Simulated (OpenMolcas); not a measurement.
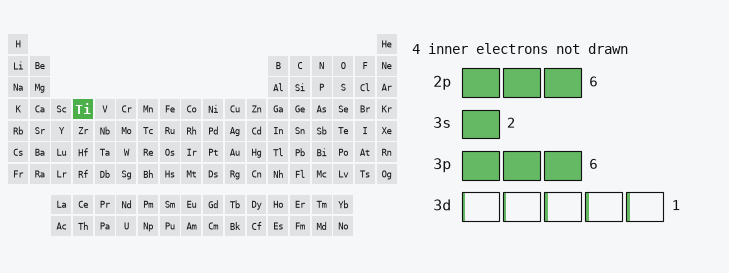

Figure 1. Left, the place of titanium in the periodic table; right, the outer shells of the leading configuration of the lowest level: a box for each of the 2l + 1 orbitals, shaded by the share of the shell that is filled, with the electron count at the right.

## Run report: Ti³⁺, multiconfigurational calculation

- system: Ti³⁺, among 6 point charges of −2 e at 2.03 Å, octahedron (Oh), whose field is part of the energies.
- method: state-averaged CASSCF, active space 1 electron in the shell 3d, basis ANO-RCC-VDZP, DKH2 scalar Hamiltonian, spin-orbit coupling by RASSI with atomic mean-field integrals (OpenMolcas)

### Results in brief

- outcome: converged
- energy of the lowest spin-free term: −860.48050 hartree
- energy of the lowest spin-orbit level: −860.48085 hartree
- largest spread among components of a term: 0.0 cm⁻¹
- hardware: 1 thread of Intel Xeon @ 2.50GHz (Skylake/Cascade Lake), 192 GiB of memory available, shared host
- wall time: 2 s

### Remarks

Caveats: point charges lack covalency, field too small at true ligand charges.

### Input file
```
&GATEWAY
Coord
1

Ti 0.0 0.0 0.0
Basis=ANO-RCC-VDZP
Group=XYZ
NoMove
AngMom=0.0 0.0 0.0
AMFI
XField
3 Angstrom 0
2.030000 0.000000 0.000000 -2.000000
0.000000 2.030000 0.000000 -2.000000
0.000000 0.000000 2.030000 -2.000000
&SEWARD
&RASSCF
FileOrb=start.orb
Symmetry=1
Spin=2
nActEl=1 0 0
Inactive=3 6
Ras2=5 0
CIRoot=5 5 1
SDav=5
CIMx=300
Iter=120 100
PrWF=0.3
OrbListing=Nothing
MaxOrb=0
>>> COPY $Project.JobIph JOB001
&RASSI
NrOfJobIphs=1 5
1 2 3 4 5
IphNames
JOB001
EJob
SpinOrbit
DIPRint=1.0
SOCoupling=1000.0
Subsets=2
Property=9
'ANGMOM' 1 'ANGMOM' 2 'ANGMOM' 3 'MLTPL  1' 1 'MLTPL  1' 2 'MLTPL  1' 3
'AMFI' 1 'AMFI' 2 'AMFI' 3
SOProperty=3
'ANGMOM' 1 'ANGMOM' 2 'ANGMOM' 3
```

The file start.orb holds starting orbitals from an earlier step. A driver script formed the levels outside the program, from RASSI's spin-orbit matrix and the active-space energies, averaged over the components of each term or state.

Run as:
```bash
OMP_NUM_THREADS=1 MOLCAS_MEM=1689 MOLCAS_PROJECT=a pymolcas a.inp > a.log  # once for each step of the input, in one work folder
```

### The program's output (extracts)
```
--- SEWARD ---
Basis set label: TI.ANO-RCC...5S4P2D1F.

      Electronic valence basis set:
      ------------------
      Associated Effective Charge  22.000000 au
      Associated Actual Charge     22.000000 au
      Nuclear Model: Point charge

      Shell  nPrim  nBasis  Cartesian Spherical Contaminant
         s      21       5        X
         p      15       4        X
         d      10       2                 X
         f       6       1                 X
                  Relativistic Douglas-Kroll-Hess integrals:
                    - DKH order of Hamiltonian: 2
                    - DKH order of Properties : 0
                  Atomic mean-field integrals
--- RASSCF ---
Wave function specifications:
      -----------------------------

      Number of closed shell electrons          18
      Number of electrons in active shells       1
      Max number of holes in RAS1 space          0
      Max nr of electrons in RAS3 space          0
      Number of inactive orbitals                9
      Number of active orbitals                  5
      Number of secondary orbitals              20
      Spin quantum number                      0.5
      State symmetry                             1
Orbital specifications:
      -----------------------

      Symmetry species                           1   2
                                                ag  au
      Frozen orbitals                            0   0
      Inactive orbitals                          3   6
      Active orbitals                            5   0
      RAS1 orbitals                              0   0
      RAS2 orbitals                              5   0
      RAS3 orbitals                              0   0
      Secondary orbitals                         7  13
      Deleted orbitals                           0   0
      Number of basis functions                 15  19
      Number of CSFs                             5
      Number of root(s) required                 5
      Iter CI   SX   CI       RASSCF       Energy    max ROT     max BLB   max BLB  Level Ln srch  Step   QN
          iter iter root      energy       change     param      element    value   shift minimum  type update
 Nr of preliminary CI iterations:   1
        1   1    5    0  -860.39238619    0.00E+00  -1.99E-01*   5  11 2 -2.34E-01*  0.45   0.00    SX    NO
        2   1    5    0  -860.46514766   -7.28E-02* -3.62E-02    6  12 2  4.24E-02*  0.55   0.00    SX    NO
        3   1    5    0  -860.46730497   -2.16E-03*  1.21E-02    6  12 2  8.71E-03*  0.55   0.00    SX    NO
        4   1    4    0  -860.46751690   -2.12E-04*  3.55E-03    6  12 2  3.11E-03*  0.56   0.00    SX    NO
        5   1    4    0  -860.46754070   -2.38E-05*  1.83E-03    4  10 2  1.01E-03*  0.56   1.52    LS   YES
        6   1    4    0  -860.46754385   -3.15E-06* -2.73E-04    4   7 2 -2.03E-04*  0.56   1.01    QN   YES
        7   1    4    0  -860.46754397   -1.12E-07* -1.21E-04    4   7 2 -7.16E-05   0.56   1.44    LS   YES
        8   1    3    0  -860.46754398   -1.16E-08*  1.00E-05    1  10 2 -1.89E-05   0.56   1.00    QN   YES
        9   1    3    0  -860.46754398   -2.38E-10   2.02E-06    6   9 2 -2.67E-06   0.56   1.14    QN   YES
      Convergence after  9 iterations
       10   1    3    0  -860.46754398   -1.17E-11   2.02E-06    2  11 2  5.09E-07   0.56   1.14    QN   YES
      Natural orbitals and occupation numbers for root  1
      sym 1:  -0.000000   1.000000   0.000000   0.000000   0.000000
      Natural orbitals and occupation numbers for root  2
      sym 1:   1.000000   0.000000   0.000000  -0.000000  -0.000000
      Natural orbitals and occupation numbers for root  3
      sym 1:  -0.000000   0.000000   0.000000   1.000000   0.000000
::    RASSCF root number  1 Total energy:   -860.48049811
::    RASSCF root number  2 Total energy:   -860.48049811
::    RASSCF root number  3 Total energy:   -860.48049811
::    RASSCF root number  4 Total energy:   -860.44811278
::    RASSCF root number  5 Total energy:   -860.44811278
--- RASSI ---
SPIN-FREE ENERGIES:
  (Shifted by EMIN (a.u.) =       -860.4804981087)

 SF State       Relative EMIN(au)   Rel lowest level(eV)    D:o, cm**(-1)      L_eff

     1             0.0000000000        0.0000000000              0.0000         2.0
     2             0.0000000000        0.0000000000              0.0000         2.0
     3             0.0000000000        0.0000000000              0.0000         2.0
     4             0.0323853272        0.8812496466           7107.7577         2.0
     5             0.0323853272        0.8812496466           7107.7577         2.0
     Dipole printing threshold changed to   1.00000000E+00
Eigenvalues of complex Hamiltonian:
   -----------------------------------
  (Shifted by EMIN (a.u.) =       -860.4804981087)

 SO State       Relative EMIN(au)   Rel lowest level(eV)    D:o, cm**(-1)     J-value

     1            -0.0003478925        0.0000000000              0.0000         1.7
     2            -0.0003478925        0.0000000000              0.0000         1.6
     3            -0.0003478925        0.0000000000              0.0000         1.4
     4            -0.0003478925        0.0000000000              0.0000         1.3
     5             0.0006526488        0.0272261169            219.5934         2.0
     6             0.0006526488        0.0272261169            219.5934         2.0
     7             0.0324068953        0.8913031820           7188.8450         2.1
     8             0.0324068953        0.8913031820           7188.8450         2.1
     9             0.0324068953        0.8913031820           7188.8450         1.2
    10             0.0324068953        0.8913031820           7188.8450         1.2
Weights of the five most important spin-orbit-free states for each spin-orbit state.

 SO State  Total energy (au)           Spin-free states, spin, and weights
 -------------------------------------------------------------------------------------------------------
    1        -0.000348       3 0.5  0.6662    2 0.5  0.1666    1 0.5  0.1665    5 0.5  0.0005    4 0.5  0.0002
    2        -0.000348       2 0.5  0.5244    1 0.5  0.2556    3 0.5  0.2194    5 0.5  0.0004    4 0.5  0.0002
    3        -0.000348       3 0.5  0.4469    1 0.5  0.4104    2 0.5  0.1420    4 0.5  0.0004    5 0.5  0.0002
    4        -0.000348       1 0.5  0.4999    2 0.5  0.4994    4 0.5  0.0005    5 0.5  0.0002    3 0.5  0.0000
    5         0.000653       1 0.5  0.3333    3 0.5  0.3333    2 0.5  0.3333    4 0.5  0.0000    5 0.5  0.0000
    6         0.000653       2 0.5  0.3333    1 0.5  0.3333    3 0.5  0.3333    5 0.5  0.0000    4 0.5  0.0000
    7         0.032407       5 0.5  0.9993    3 0.5  0.0003    2 0.5  0.0003    1 0.5  0.0000    4 0.5  0.0000
    8         0.032407       5 0.5  0.9993    3 0.5  0.0003    2 0.5  0.0003    1 0.5  0.0000    4 0.5  0.0000
    9         0.032407       4 0.5  0.9993    1 0.5  0.0004    2 0.5  0.0001    3 0.5  0.0001    5 0.5  0.0000
   10         0.032407       4 0.5  0.9993    1 0.5  0.0004    2 0.5  0.0001    3 0.5  0.0001    5 0.5  0.0000
 -------------------------------------------------------------------------------------------------------
```

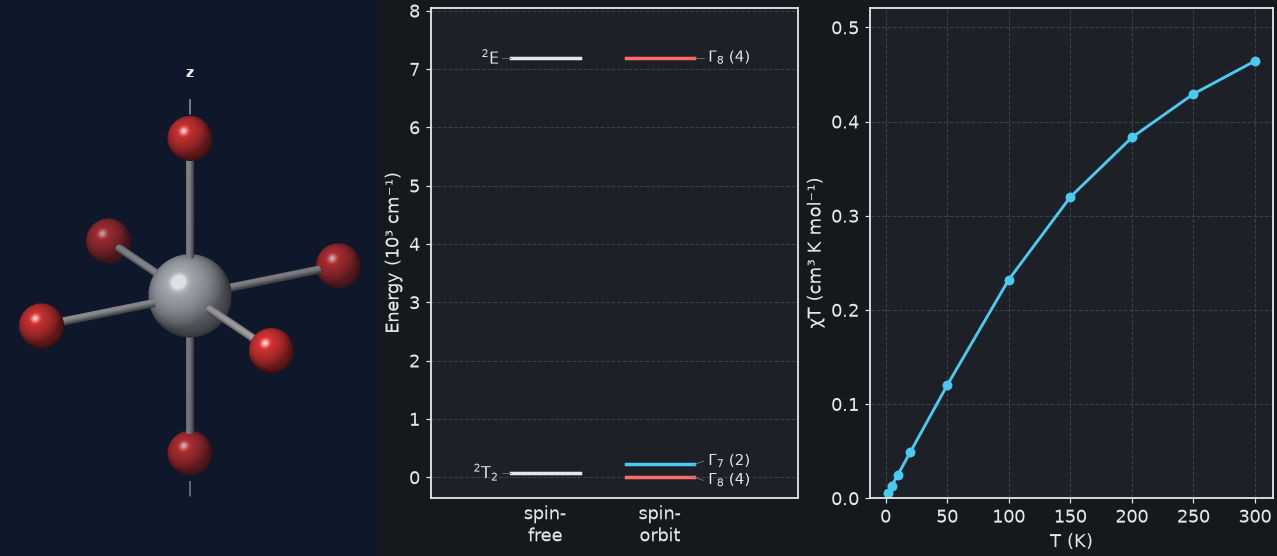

Figure 2. Ti³⁺ (3d) among 6 point charges of −2 e at 2.03 Å, arranged as: octahedron (Oh), with its levels and susceptibility. Labels give the representation in O, Td, D4 or D3 as the site allows (double group for half-integer spin) where it could be assigned and, in brackets, the degeneracy; spin-free states, where drawn, share the zero of the spin-orbit levels. Powder susceptibility by Van Vleck's formula. The ground level is Γ₈, 4-fold degenerate, 100 % from states of spin multiplicity 2. The next level lies at 220 cm⁻¹ (Γ₇). The lowest spin-free state is ²T₂, from the free-ion D term; of the same spin there follows at 7,110 cm⁻¹ (²E) above it. A ligand-field fit to the spin-free states gives |10Dq| = 7,110 cm⁻¹. χT is 0.00602 cm³ K mol⁻¹ at 2 K and 0.464 at 300 K, an effective moment of 1.93 μB.
